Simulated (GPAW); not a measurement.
# X-ray absorption near the Ru L₃ edge of BaRu₂P₂: what the core hole does

BaRu₂P₂, tetragonal, space group I4/mmm (No. 139), with a = 4.037 Å and c = 12.309 Å. The nearest neighbours of the Ru atom in question are four P at 2.31 Å and four Ru at 2.85 Å. The Ru L₃ edge was computed with LDA in GPAW, from dipole transitions into the empty bands. The lines are broadened by a Gaussian of 2 eV full width that widens to 3.5 eV at 25 eV.

Both curves are for the same site and scaled to the same mean over the first 20 eV, so a change of the whole doesn't show. Each counts energy from its own Fermi level.

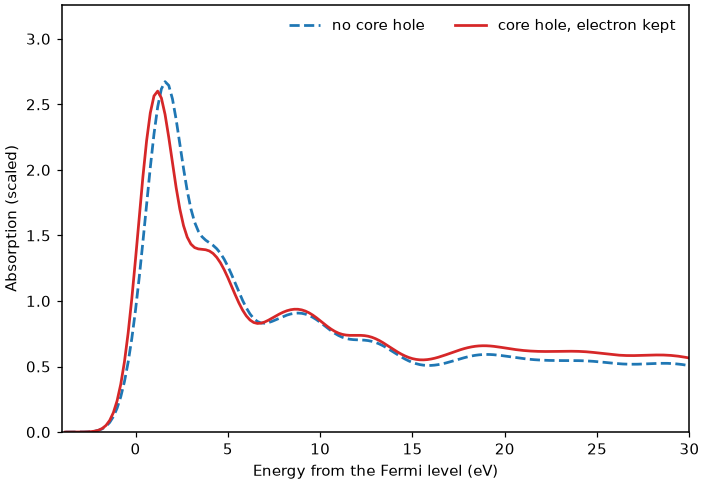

Point by point the curves differ by up to 19 % of the greatest height. In a metal the hole can pull levels below the Fermi level, where they fill and no longer absorb. A strong maximum moves from 1.6 to 1.2 eV. Only the L₃ part is shown: the L₂ edge isn't added. The cell is small for a core hole: its images are 6.8 Å away. Whether BaRu₂P₂ takes this structure at room conditions isn't tested here.

Wall times of the underlying runs (GPAW, LDA, BaP2Ru2, cutoff 430 eV), all on 4 MPI ranks of Arm Neoverse V2, shared host:

| run | atoms | k-mesh | spectrum's k-mesh | empty bands | core hole | wall time |
| --- | --- | --- | --- | --- | --- | --- |
| SCF | 5 | 9×9×9 | – | – | – | 71 s |
| core-level spectrum | 5 | 12×12×12 | 9×9×9 | 73 | – | 4.5 min |
| core-level spectrum | 20 | 4×3×3 | 4×4×4 | 281 | XCH | 25 min |
